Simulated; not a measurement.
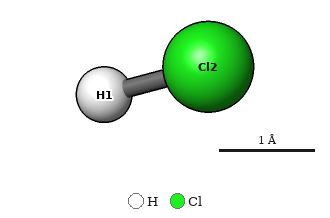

The starting structure (ball-and-stick view, seen at a tilt; atoms are numbered from 1 in the order of the input).

**HCl: geometry relaxation**

System: HCl.
Method: RKS PBE0-D4/def2-TZVP.

Figures and captions count atoms from 1; the log counts them from 0 in places.

## Input file
```yaml
crystal:
  periodic: [false, false, false]
  atoms:
    - {symbol: H, position_ang: [1.499908, 0.355426, 1.692998]}
    - {symbol: Cl, position_ang: [0.596829, 1.253926, 1.562844]}
basis:
  gaussian: {orbitals: def2-TZVP}
hamiltonian: {xc: pbe0, dispersion: d4}
relax: {f_tol: 0.005, max_steps: 200}
```

Run as:
```bash
dft run in.yaml --threads 4 --pin off --events-out ev --progress --plain --max-ram 9574MiB
```

## The program's output
```
Functional definition: PBE0
  name "PBE0"
  cite "Adamo & Barone, J. Chem. Phys. 110, 6158 (1999) doi:10.1063/1.478522"
  cite "Perdew, Burke & Ernzerhof, Phys. Rev. Lett. 77, 3865 (1996) doi:10.1103/PhysRevLett.77.3865"
  parent pbe
  parameter a = 0.25
  parameter kappa = 0.804
  parameter beta = 0.06672455060314922
  exchange = (1 - a)*pbe_x(kappa = kappa, mu = beta*pi^2/3) + a*exact_x
  correlation = pbe_c(beta = beta)
312 factors; their error is unknown
mean field evaluation 1: about -12535.0601 eV, gradient 9.4e0 eV
mean field evaluation 2: about -12535.1420 eV, gradient 8.7e0 eV
mean field evaluation 4: about -12535.2778 eV, gradient 2.2e-1 eV
mean field evaluation 8: about -12535.3164 eV, gradient 5.6e-4 eV
mean field -12535.31641179 eV, -460.6643813908 hartree, gradient 4.2e-5 eV, S^2 0.000000; 0 other end points of the search recorded, 0 dependent functions left out
the calculation of the forces begins
reference -12535.31642715 eV, -460.6643819550 hartree; 9, 9 occupied and 34, 34 virtual orbitals, 312 factors
relax step   1: F+E_penalty+E_count = -12535.32099103 eV  Δ(F+E_penalty+E_count) = +0.000e0 eV  max|allowed force component| = 3.807e-2 eV/Å  Δτ_max = 0.0000 Å  (21 SCF iters, accepted)
these checks for a lower state are left out or cut short: starts, cluster_reference, orbital_swaps, neighbouring_geometries, increment
312 factors; their error is unknown
mean field evaluation 16: about -12535.3165 eV, gradient 6.3e-5 eV
mean field -12535.31645038 eV, -460.6643828088 hartree, gradient 6.3e-5 eV, S^2 0.000000; 0 other end points of the search recorded, 0 dependent functions left out
the calculation of the forces begins
reference -12535.31646573 eV, -460.6643833728 hartree; 9, 9 occupied and 34, 34 virtual orbitals, 312 factors
relax step   2: F+E_penalty+E_count = -12535.32102883 eV  Δ(F+E_penalty+E_count) = -3.780e-5 eV  max|allowed force component| = 1.551e-2 eV/Å  Δτ_max = 0.0005 Å  (16 SCF iters, accepted)
these checks for a lower state are left out or cut short: starts, cluster_reference, orbital_swaps, neighbouring_geometries, increment
312 factors; their error is unknown
mean field -12535.31645841 eV, -460.6643831038 hartree, gradient 4.3e-5 eV, S^2 0.000000; 0 other end points of the search recorded, 0 dependent functions left out
the calculation of the forces begins
reference -12535.31647375 eV, -460.6643836677 hartree; 9, 9 occupied and 34, 34 virtual orbitals, 312 factors
relax step   3: F+E_penalty+E_count = -12535.32103631 eV  Δ(F+E_penalty+E_count) = -7.487e-6 eV  max|allowed force component| = 4.525e-5 eV/Å  Δτ_max = 0.0003 Å  (17 SCF iters, accepted)
312 factors; their error is unknown
mean field evaluation 32: about -12535.3165 eV, gradient 5.6e-4 eV
```

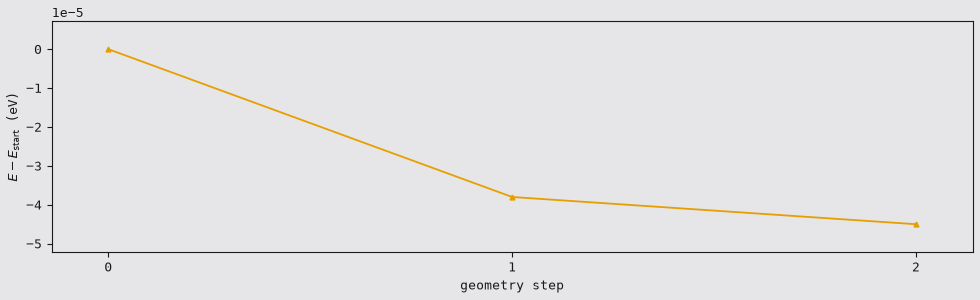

Progress of the relaxation, step by step (the first geometry is step 0 here and step 1 in the log). No atom moves by more than 0.005 Å after the best rigid fit. The energy falls by next to nothing (0.0 eV) in 2 geometry steps. Largest force component: 0.038 eV/Å at the start, under 0.0001 eV/Å at the end.

```
mean field -12535.31645841 eV, -460.6643831038 hartree, gradient 4.3e-5 eV, S^2 0.000000; 1 other end points of the search recorded, 0 dependent functions left out
the calculation of the forces begins
reference -12535.31647375 eV, -460.6643836677 hartree; 9, 9 occupied and 34, 34 virtual orbitals, 312 factors
Total energy: -12535.32105166 eV, -460.6645519027 hartree
Atom 0 at     1.499317     0.356014     1.692913 Å, force     0.000045    -0.000045     0.000007 eV/Å
Atom 1 at     0.597420     1.253338     1.562929 Å, force    -0.000045     0.000045    -0.000007 eV/Å
Dipole moment:     0.185204    -0.184265     0.026692 e Å
```

## Trajectory as extended XYZ (Å, eV, eV/Å), 3 frames, from step=1 to step=3
```
2
Properties=species:S:1:pos:R:3:forces:R:3 step=1 energy=-12535.32099
H     1.4999    0.3554    1.6930   -0.0381   0.0379  -0.0055
Cl    0.5968    1.2539    1.5628    0.0381  -0.0379   0.0055
2
Properties=species:S:1:pos:R:3:forces:R:3 step=2 energy=-12535.32103
H     1.4996    0.3558    1.6929   -0.0155   0.0154  -0.0022
Cl    0.5972    1.2536    1.5629    0.0155  -0.0154   0.0022
2
Properties=species:S:1:pos:R:3:forces:R:3 step=3 energy=-12535.32104
H     1.4993    0.3560    1.6929    0.0000   0.0000   0.0000
Cl    0.5974    1.2533    1.5629    0.0000   0.0000   0.0000
```

## Results in brief

| quantity | value |
| --- | --- |
| outcome | converged |
| total energy | −12535.3211 eV |
| mean-field energy | −12535.3165 eV |
| dispersion energy | −0.0046 eV |
| SCF solution under orbital rotations | stable |
| largest force (length of the vector) at the end | under 0.001 eV/Å |
| dipole moment | 1.26 D |
| hardware | 4 threads of Arm Neoverse V2, 23 GiB of memory available, shared host |
| peak memory | 0.41 GiB |

Timing: the PBE0-D4/def2-TZVP relaxation behind this (2 atoms in its input) took 0.4 s of wall time on 4 threads of Arm Neoverse V2. The machine was shared, and the program was a development build.
